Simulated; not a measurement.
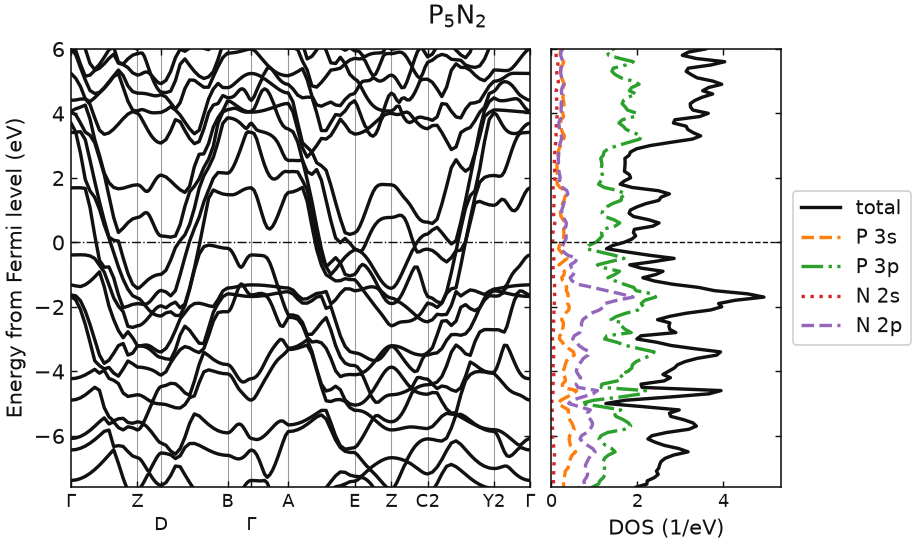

Band structure and density of states. Energies are counted from the Fermi level. The path runs straight from each named point to the next. The partial curves are projected on Löwdin-orthogonalised atomic shells.

System: P$_{5}$N$_{2}$, space group P2/m, 7 atoms in the cell.

```yaml
crystal:
  lattice:
    - [5.09388, 0.00000, -0.04802]
    - [0.00000, 2.65181, 0.00000]
    - [-2.27088, 0.00000, 7.40311]
  atoms:
    - { symbol: P, position: [0.22284, 0.00000, 0.58483] }
    - { symbol: P, position: [0.77716, 0.00000, 0.41517] }
    - { symbol: P, position: [0.88135, 0.00000, 0.85232] }
    - { symbol: P, position: [0.11865, 0.00000, 0.14768] }
    - { symbol: P, position: [0.50000, 0.00000, 0.00000] }
    - { symbol: N, position: [0.18481, 0.00000, 0.79305] }
    - { symbol: N, position: [0.81519, 0.00000, 0.20695] }
```

Computed with an electronic-structure code: DFT PBE, scalar-relativistic, plane waves, PAW, no spin polarisation, 8×14×6 k mesh, 420 eV cutoff, Gaussian smearing of 0.1 eV.

Question: Does this material conduct, going by its bands?

Answer: A metal: 4 bands cross the Fermi level along this path.

Question: What carries the states at the Fermi level?

Answer: By projected weight, the states within 0.3 eV of the Fermi level are P 3p (65 %), N 2p (20 %) and P 3s (15 %).

The structure is an invented one, so it need not be a known or stable phase. The electron count is odd and the run has no spin polarisation, so a magnetic state may lie lower.

Timing: the PBE single point behind this (7 atoms in its input) took 5 min (wall time) on one thread of Arm Neoverse N1, with a peak memory of 0.98 GiB. Command: `dft run input.yaml --threads 1 --pin off --max-ram 2560MiB --backend cpu --events-out ev --progress --plain --runs-dir out`. The host was shared with other jobs. The program was a development build.
